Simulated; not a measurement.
# C₂H₈N₂: a spread of methods and bases

Aim: run C₂H₈N₂ under a spread of inputs, and see what each costs and gives.

Method: the settings change from run to run; program: unnamed code, Gaussian basis.

## Step 1: The molecule

The geometry comes from an earlier relaxation with PBE0-D4 in a triple-zeta def2 set; it is a stationary point, not always the lowest conformer.

SMILES `CN(C)N`, 12 atoms, charge 0, spin multiplicity 1.

Atoms are counted from 1 here; the program's logs count them from 0.

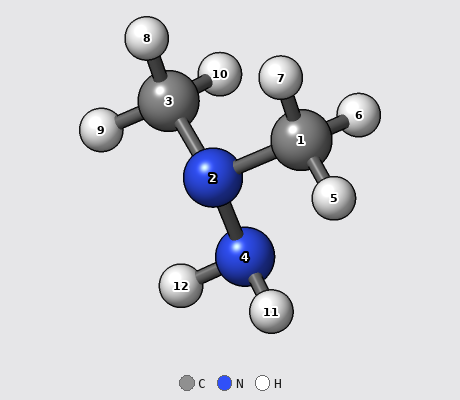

The structure; carbon grey, nitrogen blue, hydrogen white; atoms are numbered from 1 in the order of the file.

## Step 2: SVWN5/ANO-RCC-VTZP

Options: relativity set to scalar.

Input file in.yaml:

```yaml
crystal:
  periodic: [false, false, false]
  atoms:
    - {symbol: C, position_ang: [-0.549735, 1.025710, -0.590509]}
    - {symbol: N, position_ang: [0.254597, -0.152939, -0.366133]}
    - {symbol: C, position_ang: [0.946528, -0.057802, 0.898416]}
    - {symbol: N, position_ang: [-0.660837, -1.274505, -0.262170]}
    - {symbol: H, position_ang: [-1.057785, 0.949131, -1.555724]}
    - {symbol: H, position_ang: [-1.310944, 1.169464, 0.194082]}
    - {symbol: H, position_ang: [0.102915, 1.899618, -0.623933]}
    - {symbol: H, position_ang: [1.612004, 0.806739, 0.874532]}
    - {symbol: H, position_ang: [1.560146, -0.949539, 1.052666]}
    - {symbol: H, position_ang: [0.252735, 0.039773, 1.749724]}
    - {symbol: H, position_ang: [-1.083585, -1.358860, -1.183967]}
    - {symbol: H, position_ang: [-0.066028, -2.096789, -0.186964]}
basis:
  gaussian: {orbitals: ANO-RCC-VTZP}
hamiltonian: {xc: {name: SVWN5}, pseudopotentials: {relativity: scalar}}
output: {forces: true}
```

Command:

```bash
> dft run in.yaml --threads 4 --pin off --events-out ev --progress --plain --max-ram 10444MiB
```

Standard output:

```text
Functional definition: SVWN5
  name "SVWN5"
  cite "Dirac, Proc. Camb. Phil. Soc. 26, 376 (1930) doi:10.1017/S0305004100016108"
  cite "Slater, Phys. Rev. 81, 385 (1951) doi:10.1103/PhysRev.81.385"
  cite "Vosko, Wilk & Nusair, Can. J. Phys. 58, 1200 (1980) doi:10.1139/p80-159"
  exchange = slater_x
  correlation = vwn5_c
1368 factors; their error is unknown
mean field evaluation 1: about -5127.1091 eV, gradient 8.4e1 eV
mean field evaluation 2: about -5063.8202 eV, gradient 1.7e2 eV
mean field evaluation 4: about -5142.5506 eV, gradient 1.2e1 eV
mean field evaluation 8: about -5142.8629 eV, gradient 8.1e-2 eV
mean field evaluation 16: about -5142.8224 eV, gradient 3.0e-4 eV
mean field -5142.82242169 eV, -188.9952380667 hartree, gradient 1.4e-5 eV, S^2 0.000000; 0 other end points of the search recorded, 0 dependent functions left out
the calculation of the forces begins
reference -5142.82249317 eV, -188.9952406939 hartree; 17, 17 occupied and 215, 215 virtual orbitals, 1368 factors
Total energy: -5142.82249317 eV, -188.9952406939 hartree
Relativity: scalar
Atom 0 at    -0.549735     1.025710    -0.590509 Å, force     0.343818    -0.484553     0.067813 eV/Å
Atom 1 at     0.254597    -0.152939    -0.366133 Å, force    -0.077611     0.148520     0.186364 eV/Å
Atom 2 at     0.946528    -0.057802     0.898416 Å, force    -0.262138    -0.045154    -0.535856 eV/Å
Atom 3 at    -0.660837    -1.274505    -0.262170 Å, force     0.066597     0.563831     0.349157 eV/Å
Atom 4 at    -1.057785     0.949131    -1.555724 Å, force    -0.133513    -0.028332    -0.246286 eV/Å
Atom 5 at    -1.310944     1.169464     0.194082 Å, force    -0.221042    -0.004588     0.270010 eV/Å
Atom 6 at     0.102915     1.899618    -0.623933 Å, force     0.186626     0.206025    -0.004951 eV/Å
Atom 7 at     1.612004     0.806739     0.874532 Å, force     0.161250     0.224117    -0.031039 eV/Å
Atom 8 at     1.560146    -0.949539     1.052666 Å, force     0.150681    -0.234711     0.037508 eV/Å
Atom 9 at     0.252735     0.039773     1.749724 Å, force    -0.261507     0.024705     0.229172 eV/Å
Atom 10 at    -1.083585    -1.358860    -1.183967 Å, force    -0.218108    -0.009585    -0.398629 eV/Å
Atom 11 at    -0.066028    -2.096789    -0.186964 Å, force     0.264947    -0.360273     0.076737 eV/Å
Dipole moment:     0.095495    -0.021104    -0.114733 e Å
```

It took 2.9 s on 4 threads of Arm Neoverse V2, shared host.

Largest force 0.667 eV/Å, dipole 0.72 D.

## Step 3: B97M-V/6-31++G**

Options: the search for lower states set to light.

Changes to in.yaml since step 2:

```diff
@@ -16,4 +16,5 @@
 basis:
-  gaussian: {orbitals: ANO-RCC-VTZP}
-hamiltonian: {xc: {name: SVWN5}, pseudopotentials: {relativity: scalar}}
+  gaussian: {orbitals: "6-31++G**"}
+hamiltonian: {xc: {name: B97M-V}}
+scf: {lower_state_search: light}
 output: {forces: true}
```

The command is unchanged.

Standard output:

```text
Functional definition: B97M-V
  name "B97M-V"
  cite "Mardirossian & Head-Gordon, J. Chem. Phys. 142, 074111 (2015) doi:10.1063/1.4907719"
  cite "Becke, J. Chem. Phys. 107, 8554 (1997) doi:10.1063/1.475007"
  cite "Vydrov & Van Voorhis, J. Chem. Phys. 133, 244103 (2010) doi:10.1063/1.3521275"
  # Of w^i u^j: cxij and so on, Table III.
  parameter cx00 = 1.000
  parameter cx01 = 1.308
  parameter cx02 = 1.901
  parameter cx10 = 0.416
  parameter cx11 = 3.070
  parameter css00 = 1.000
  parameter css02 = -1.855
  parameter css10 = -5.668
  parameter css32 = -20.497
  parameter css42 = -20.364
  parameter cos00 = 1.000
  parameter cos01 = 1.573
  parameter cos03 = -6.298
  parameter cos10 = 2.535
  parameter cos32 = -6.427
  parameter b = 6.0
  parameter c = 0.01
  gx(w, u) = cx00 + cx01*u + cx02*u^2 + (cx10 + cx11*u)*w
  gss(w, u) = css00 + css02*u^2 + css10*w + (css32*w^3 + css42*w^4)*u^2
  gos(w, u) = cos00 + cos01*u + cos03*u^3 + cos10*w + cos32*w^3*u^2
  exchange = spin_sum(e_x_unif_s*gx(b97_w, b97_u_x))
  correlation = spin_sum(e_c_pw_mod_same_spin*gss(b97_w, b97_u_same))
      + integral(e_c_pw_mod_opposite_spin*gos(b97_w_opposite, b97_u_opposite)) + vv10(b, c)
1292 factors; their error is unknown
mean field evaluation 1: about -5171.0758 eV, gradient 7.1e1 eV
mean field evaluation 2: about -5126.7010 eV, gradient 1.4e2 eV
mean field evaluation 4: about -5183.0866 eV, gradient 7.0e0 eV
mean field evaluation 8: about -5183.2144 eV, gradient 2.1e-1 eV
mean field evaluation 16: about -5183.1330 eV, gradient 3.7e-4 eV
mean field -5183.13297037 eV, -190.4766234075 hartree, gradient 7.2e-5 eV, S^2 0.000000; 0 other end points of the search recorded, 0 dependent functions left out
the calculation of the forces begins
reference -5183.13309968 eV, -190.4766281595 hartree; 17, 17 occupied and 107, 107 virtual orbitals, 1292 factors
Total energy: -5183.13309968 eV, -190.4766281595 hartree
Atom 0 at    -0.549735     1.025710    -0.590509 Å, force    -0.105875     0.135274    -0.008900 eV/Å
Atom 1 at     0.254597    -0.152939    -0.366133 Å, force     0.362115     0.095037    -0.296081 eV/Å
Atom 2 at     0.946528    -0.057802     0.898416 Å, force     0.062963     0.011738     0.158722 eV/Å
Atom 3 at    -0.660837    -1.274505    -0.262170 Å, force    -0.277224    -0.204418     0.130741 eV/Å
Atom 4 at    -1.057785     0.949131    -1.555724 Å, force     0.037855    -0.003581     0.077499 eV/Å
Atom 5 at    -1.310944     1.169464     0.194082 Å, force     0.004327     0.007035    -0.012595 eV/Å
Atom 6 at     0.102915     1.899618    -0.623933 Å, force    -0.049296    -0.085949     0.001310 eV/Å
Atom 7 at     1.612004     0.806739     0.874532 Å, force    -0.060929    -0.077765    -0.010111 eV/Å
Atom 8 at     1.560146    -0.949539     1.052666 Å, force    -0.055504     0.064249    -0.015638 eV/Å
Atom 9 at     0.252735     0.039773     1.749724 Å, force     0.014889    -0.001584    -0.002659 eV/Å
Atom 10 at    -1.083585    -1.358860    -1.183967 Å, force     0.073855     0.000384     0.027507 eV/Å
Atom 11 at    -0.066028    -2.096789    -0.186964 Å, force    -0.007175     0.059579    -0.049795 eV/Å
Dipole moment:     0.096998    -0.016547    -0.113216 e Å
```

Wall time 4.1 s (4 threads of Arm Neoverse V2, shared host).

Largest force 0.477 eV/Å, dipole 0.72 D.

## Step 4: B97/def2-mTZVP

Set apart from the defaults: finite nuclei.

Changes to in.yaml since step 3:

```diff
@@ -16,5 +16,4 @@
 basis:
-  gaussian: {orbitals: "6-31++G**"}
-hamiltonian: {xc: {name: B97M-V}}
-scf: {lower_state_search: light}
+  gaussian: {orbitals: def2-mTZVP, nuclear_model: gaussian}
+hamiltonian: {xc: {name: B97}}
 output: {forces: true}
```

The command is unchanged.

Standard output:

```text
Functional definition: B97
  name "B97"
  cite "Becke, J. Chem. Phys. 107, 8554 (1997) doi:10.1063/1.475007"
  parameter cx = 0.1943
  parameter cx0 = 0.8094
  parameter cx1 = 0.5073
  parameter cx2 = 0.7481
  parameter css0 = 0.1737
  parameter css1 = 2.3487
  parameter css2 = -2.4868
  parameter cos0 = 0.9454
  parameter cos1 = 0.7471
  parameter cos2 = -4.5961
  exchange = spin_sum(e_x_unif_s*poly(b97_u_x, cx0, cx1, cx2)) + cx*exact_x
  correlation = spin_sum(e_c_pw_same_spin*poly(b97_u_same, css0, css1, css2))
      + integral(e_c_pw_opposite_spin*poly(b97_u_opposite, cos0, cos1, cos2))
954 factors; integrals over basis functions are off by at most 1.1e-3 eV
mean field evaluation 1: about -5173.2488 eV, gradient 6.5e1 eV
mean field evaluation 2: about -5165.7534 eV, gradient 8.5e1 eV
mean field evaluation 4: about -5182.6832 eV, gradient 4.3e0 eV
mean field evaluation 8: about -5182.8870 eV, gradient 2.5e-1 eV
mean field evaluation 16: about -5182.8871 eV, gradient 1.9e-5 eV
mean field -5182.88712449 eV, -190.4675887380 hartree, gradient 1.9e-5 eV, S^2 0.000000; 0 other end points of the search recorded, 0 dependent functions left out
the calculation of the forces begins
reference -5182.88714898 eV, -190.4675896380 hartree; 17, 17 occupied and 83, 83 virtual orbitals, 954 factors
Total energy: -5182.88714898 eV, -190.4675896380 hartree
Atom 0 at    -0.549735     1.025710    -0.590509 Å, force    -0.193364     0.298451    -0.059430 eV/Å
Atom 1 at     0.254597    -0.152939    -0.366133 Å, force     0.426894     0.088620    -0.365052 eV/Å
Atom 2 at     0.946528    -0.057802     0.898416 Å, force     0.179111     0.027696     0.310647 eV/Å
Atom 3 at    -0.660837    -1.274505    -0.262170 Å, force    -0.483882    -0.349729     0.235035 eV/Å
Atom 4 at    -1.057785     0.949131    -1.555724 Å, force    -0.030478     0.030603    -0.047680 eV/Å
Atom 5 at    -1.310944     1.169464     0.194082 Å, force    -0.059208     0.047967     0.019911 eV/Å
Atom 6 at     0.102915     1.899618    -0.623933 Å, force     0.004418     0.048763    -0.017334 eV/Å
Atom 7 at     1.612004     0.806739     0.874532 Å, force     0.042484     0.020925     0.020556 eV/Å
Atom 8 at     1.560146    -0.949539     1.052666 Å, force     0.049097    -0.027232     0.031547 eV/Å
Atom 9 at     0.252735     0.039773     1.749724 Å, force    -0.000314     0.004610     0.077973 eV/Å
Atom 10 at    -1.083585    -1.358860    -1.183967 Å, force    -0.048609    -0.036697    -0.183489 eV/Å
Atom 11 at    -0.066028    -2.096789    -0.186964 Å, force     0.113851    -0.153978    -0.022685 eV/Å
Dipole moment:     0.080133    -0.025679    -0.103100 e Å
```

It took 2 s on 4 threads of Arm Neoverse V2, shared host.

Largest force 0.642 eV/Å, dipole 0.64 D.

## Step 5: BCCD(T)/aug-cc-pVDZ

Options: atoms shaken by 0.15 Å.

Input file in.yaml:

```yaml
crystal:
  periodic: [false, false, false]
  atoms:
    - {symbol: C, position_ang: [-0.642566, 1.022916, -0.760001]}
    - {symbol: N, position_ang: [0.164288, -0.449498, -0.434480]}
    - {symbol: C, position_ang: [1.057224, 0.027783, 0.821548]}
    - {symbol: N, position_ang: [-0.745434, -1.416840, -0.363143]}
    - {symbol: H, position_ang: [-0.708469, 1.013087, -1.691066]}
    - {symbol: H, position_ang: [-1.196851, 1.422689, 0.309525]}
    - {symbol: H, position_ang: [-0.024772, 1.877271, -0.538602]}
    - {symbol: H, position_ang: [1.521764, 0.625598, 0.944037]}
    - {symbol: H, position_ang: [1.288370, -1.184671, 0.834081]}
    - {symbol: H, position_ang: [0.407300, 0.339374, 1.714401]}
    - {symbol: H, position_ang: [-0.798028, -1.507434, -1.156470]}
    - {symbol: H, position_ang: [0.107103, -2.093388, -0.128772]}
basis:
  gaussian: {orbitals: aug-cc-pVDZ}
hamiltonian: {xc: {name: HF}}
correlation: {method: bccd_t}
```

Launched as before.

Standard output:

```text
Functional definition: HF
  name "HF"
  cite "Fock, Z. Phys. 61, 126 (1930) doi:10.1007/BF01340294"
  parent pbe
  exchange = exact_x
  correlation = 0
1604 factors; integrals over basis functions are off by at most 7.7e-4 eV
mean field evaluation 1: about -5133.5856 eV, gradient 3.8e1 eV
mean field evaluation 2: about -5133.6135 eV, gradient 3.8e1 eV
mean field evaluation 4: about -5137.7467 eV, gradient 3.7e0 eV
mean field evaluation 8: about -5137.8163 eV, gradient 1.4e-1 eV
mean field evaluation 16: about -5137.7801 eV, gradient 9.4e-1 eV
mean field -5137.81650137 eV, -188.8112738883 hartree, gradient 1.8e-6 eV, S^2 0.000000; 0 other end points of the search recorded, 0 dependent functions left out
4 core orbitals not correlated: weight in the atoms' cores, before any rotation towards them, 1.000 or more for the frozen orbitals, at most 0.000 for the correlated occupied ones
reference -5137.81650137 eV, -188.8112738883 hartree; 13, 13 occupied and 147, 147 virtual orbitals, 1604 factors
second order -18.75234131 eV of doubles, -0.00000000 eV of singles
cycle   1  -19.36897558 eV  change   -6.2e-1 eV  update   1.0e-1
cycle   2  -19.87352524 eV  change   -5.0e-1 eV  update   3.3e-2
cycle   3  -20.00550374 eV  change   -1.3e-1 eV  update   1.9e-2
cycle   4  -20.00212452 eV  change    3.4e-3 eV  update   5.7e-3
cycle   5  -20.00087392 eV  change    1.3e-3 eV  update   2.9e-3
cycle   6  -20.00142940 eV  change   -5.6e-4 eV  update   1.1e-3
cycle   7  -20.00083735 eV  change    5.9e-4 eV  update   5.4e-4
cycle   8  -20.00054050 eV  change    3.0e-4 eV  update   1.8e-4
cycle   9  -20.00048185 eV  change    5.9e-5 eV  update   8.0e-5
cycle  10  -20.00047735 eV  change    4.5e-6 eV  update   2.6e-5
perturbative correction -0.78906795 eV, -0.0289977123 hartree
Total energy: -5158.60604667 eV, -189.5752755864 hartree
```

Run time: 24 s. Hardware: 4 threads of Arm Neoverse V2, shared host; peak memory 2.3 GiB.

## Step 6: LC-wPBE/pcseg-2

This run has coordinates scaled by 1.05, density fitting with cc-pVTZ-jkfit, relativity set to none.

Input file in.yaml:

```yaml
crystal:
  periodic: [false, false, false]
  atoms:
    - {symbol: C, position_ang: [-0.577222, 1.076996, -0.620035]}
    - {symbol: N, position_ang: [0.267326, -0.160586, -0.384439]}
    - {symbol: C, position_ang: [0.993854, -0.060693, 0.943336]}
    - {symbol: N, position_ang: [-0.693879, -1.338230, -0.275278]}
    - {symbol: H, position_ang: [-1.110674, 0.996587, -1.633510]}
    - {symbol: H, position_ang: [-1.376492, 1.227937, 0.203786]}
    - {symbol: H, position_ang: [0.108061, 1.994599, -0.655129]}
    - {symbol: H, position_ang: [1.692604, 0.847076, 0.918259]}
    - {symbol: H, position_ang: [1.638154, -0.997016, 1.105299]}
    - {symbol: H, position_ang: [0.265371, 0.041761, 1.837210]}
    - {symbol: H, position_ang: [-1.137764, -1.426803, -1.243166]}
    - {symbol: H, position_ang: [-0.069329, -2.201628, -0.196312]}
basis:
  gaussian: {orbitals: pcseg-2, fitting: {mean_field: cc-pVTZ-jkfit}}
hamiltonian: {xc: {name: LC-wPBE}, pseudopotentials: {relativity: none}}
output: {forces: true}
```

Same command.

Standard output:

```text
Functional definition: LC-wPBE
  name "LC-wPBE"
  cite "Vydrov & Scuseria, J. Chem. Phys. 125, 234109 (2006) doi:10.1063/1.2409292"
  cite "Heyd & Scuseria, J. Chem. Phys. 120, 7274 (2004) doi:10.1063/1.1668634"
  cite "Ernzerhof & Perdew, J. Chem. Phys. 109, 3313 (1998) doi:10.1063/1.476928"
  cite "Perdew, Burke & Ernzerhof, Phys. Rev. Lett. 77, 3865 (1996) doi:10.1103/PhysRevLett.77.3865"
  parent pbe
  parameter omega = 0.4/bohr
  exchange = pbe_x_sr(omega) + exact_x_lr(omega)
  correlation = pbe_c
556 factors; integrals over basis functions are off by at most 7.8e-1 eV
556 factors; integrals over basis functions are off by at most 2.9e-5 eV
mean field evaluation 1: about -5177.5063 eV, gradient 4.3e1 eV
mean field evaluation 2: about -5179.3721 eV, gradient 3.3e1 eV
mean field evaluation 4: about -5181.6093 eV, gradient 1.6e0 eV
mean field evaluation 8: about -5181.6217 eV, gradient 6.2e-2 eV
mean field -5181.62174745 eV, -190.4210869895 hartree, gradient 5.4e-5 eV, S^2 0.000000; 0 other end points of the search recorded, 0 dependent functions left out
the calculation of the forces begins
reference -5181.62174746 eV, -190.4210869898 hartree; 17, 17 occupied and 215, 215 virtual orbitals, 556 factors
Total energy: -5181.62174746 eV, -190.4210869898 hartree
Atom 0 at    -0.577222     1.076996    -0.620035 Å, force     0.013338    -0.248230     0.197767 eV/Å
Atom 1 at     0.267326    -0.160586    -0.384439 Å, force    -1.088415     0.126090     1.184419 eV/Å
Atom 2 at     0.993854    -0.060693     0.943336 Å, force    -0.296647    -0.024336    -0.111778 eV/Å
Atom 3 at    -0.693879    -1.338230    -0.275278 Å, force     1.344658    -0.016397    -1.386312 eV/Å
Atom 4 at    -1.110674     0.996587    -1.633510 Å, force     0.850997     0.029217     1.520805 eV/Å
Atom 5 at    -1.376492     1.227937     0.203786 Å, force     1.232021    -0.273541    -1.219441 eV/Å
Atom 6 at     0.108061     1.994599    -0.655129 Å, force    -0.953526    -1.443052     0.074783 eV/Å
Atom 7 at     1.692604     0.847076     0.918259 Å, force    -1.089078    -1.345056    -0.054786 eV/Å
Atom 8 at     1.638154    -0.997016     1.105299 Å, force    -1.009338     1.380848    -0.335376 eV/Å
Atom 9 at     0.265371     0.041761     1.837210 Å, force     1.059359    -0.153242    -1.390969 eV/Å
Atom 10 at    -1.137764    -1.426803    -1.243166 Å, force     0.986995     0.244846     1.758211 eV/Å
Atom 11 at    -0.069329    -2.201628    -0.196312 Å, force    -1.050364     1.722854    -0.237322 eV/Å
Dipole moment:     0.064889     0.005441    -0.064982 e Å
```

Run time: 1.6 s. Hardware: 4 threads of Arm Neoverse V2, shared host.

Largest force 2.032 eV/Å, dipole 0.44 D.

## Step 7: wB97M-V/def2-mTZVP

Set apart from the defaults: coordinates scaled by 1.12, relativity set to none, high accuracy.

Input file in.yaml:

```yaml
crystal:
  periodic: [false, false, false]
  atoms:
    - {symbol: C, position_ang: [-0.615703, 1.148795, -0.661370]}
    - {symbol: N, position_ang: [0.285148, -0.171292, -0.410069]}
    - {symbol: C, position_ang: [1.060111, -0.064739, 1.006225]}
    - {symbol: N, position_ang: [-0.740138, -1.427445, -0.293630]}
    - {symbol: H, position_ang: [-1.184719, 1.063026, -1.742411]}
    - {symbol: H, position_ang: [-1.468258, 1.309800, 0.217372]}
    - {symbol: H, position_ang: [0.115265, 2.127572, -0.698804]}
    - {symbol: H, position_ang: [1.805444, 0.903548, 0.979476]}
    - {symbol: H, position_ang: [1.747364, -1.063484, 1.178986]}
    - {symbol: H, position_ang: [0.283063, 0.044545, 1.959690]}
    - {symbol: H, position_ang: [-1.213615, -1.521923, -1.326044]}
    - {symbol: H, position_ang: [-0.073951, -2.348403, -0.209400]}
basis:
  gaussian: {orbitals: def2-mTZVP}
hamiltonian: {xc: {name: wB97M-V}, pseudopotentials: {relativity: none}}
accuracy: high
```

Same command.

Standard output:

```text
Functional definition: wB97M-V
  name "wB97M-V"
  cite "Mardirossian & Head-Gordon, J. Chem. Phys. 144, 214110 (2016) doi:10.1063/1.4952647"
  cite "Becke, J. Chem. Phys. 107, 8554 (1997) doi:10.1063/1.475007"
  cite "Vydrov & Van Voorhis, J. Chem. Phys. 133, 244103 (2010) doi:10.1063/1.3521275"
  # Of w^i u^j: cxij and so on, Table III.
  parameter omega = 0.3/bohr
  parameter cx = 0.15
  parameter cx01 = 1.007
  parameter cx10 = 0.259
  parameter css00 = 0.443
  parameter css04 = -1.437
  parameter css10 = -4.535
  parameter css20 = -3.390
  parameter css43 = 4.278
  parameter cos00 = 1.000
  parameter cos10 = 1.358
  parameter cos20 = 2.924
  parameter cos21 = -8.812
  parameter cos60 = -1.390
  parameter cos61 = 9.142
  parameter b = 6.0
  parameter c = 0.01
  gx(w, u) = 1 - cx + cx01*u + cx10*w
  gss(w, u) = css00 + css04*u^4 + css10*w + css20*w^2 + css43*w^4*u^3
  gos(w, u) = cos00 + cos10*w + (cos20 + cos21*u)*w^2 + (cos60 + cos61*u)*w^6
  exchange = spin_sum(e_x_unif_sr(omega)*gx(b97_w, b97_u_x)) + cx*exact_x_sr(omega) + exact_x_lr(omega)
  correlation = spin_sum(e_c_pw_mod_same_spin*gss(b97_w, b97_u_same))
      + integral(e_c_pw_mod_opposite_spin*gos(b97_w_opposite, b97_u_opposite)) + vv10(b, c)
2209 factors; integrals over basis functions are off by at most 3.8e-9 eV
437 factors; integrals over basis functions are off by at most 1.7e-9 eV
mean field evaluation 1: about -5175.5674 eV, gradient 3.7e1 eV
mean field evaluation 2: about -5176.5167 eV, gradient 3.3e1 eV
mean field evaluation 4: about -5178.8723 eV, gradient 1.9e0 eV
mean field evaluation 8: about -5178.9991 eV, gradient 2.2e-1 eV
mean field evaluation 16: about -5178.9993 eV, gradient 9.2e-5 eV
mean field -5178.99929307 eV, -190.3247135685 hartree, gradient 5.2e-8 eV, S^2 0.000000; 0 other end points of the search recorded, 0 dependent functions left out
reference -5178.99929846 eV, -190.3247137666 hartree; 17, 17 occupied and 83, 83 virtual orbitals, 2209 factors
Total energy: -5178.99929846 eV, -190.3247137666 hartree
```

Run time: 19 s. Hardware: 4 threads of Arm Neoverse V2, shared host; peak memory 0.66 GiB.

(Part 1 of 2 ends here.)
